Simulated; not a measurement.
# Counting the atoms in a cell of TlSe

TlSe in the tetragonal space group I4/mcm; a = 8.010 Å and c = 7.037 Å. The picture shows the structure after relaxing cell and atoms with PBE with D3(BJ) dispersion.

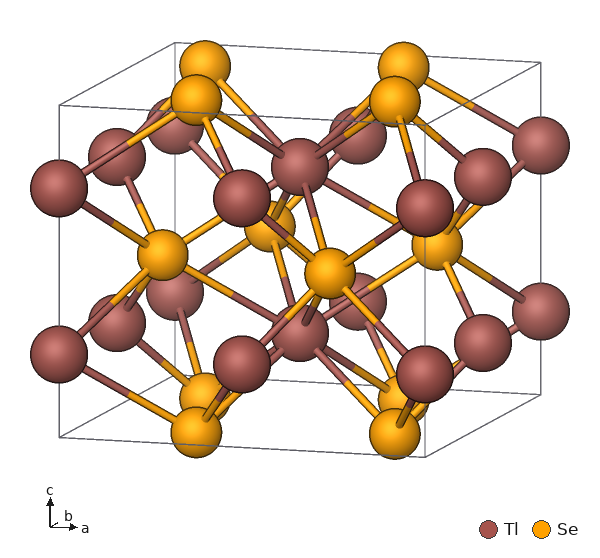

An atom on a face belongs half to this cell, one on an edge a quarter and one at a corner an eighth, since the neighbouring cells share it. That gives:

| element | place | drawn | share of each | atoms |
| --- | --- | --- | --- | --- |
| Tl | on an edge | 8 | 1/4 | 2 |
| Tl | on a face | 8 | 1/2 | 4 |
| Tl | inside | 2 | 1 | 2 |
| Se | on a face | 8 | 1/2 | 4 |
| Se | inside | 4 | 1 | 4 |

So the cell holds 8 Tl and 8 Se, which is eight formula units of TlSe.

Its volume is 451.43 Å³ and the atoms in it weigh 2266.81 u, so the density is 2266.81 × 1.6605 / 451.43 = 8.34 g/cm³.

Cost of the run (cell relaxation, PBE+D3(BJ), TlSe, 8 atoms, k-mesh 6×6×6, cutoff 420 eV): 76 s of wall time on 4 threads of Arm Neoverse N1, shared host.
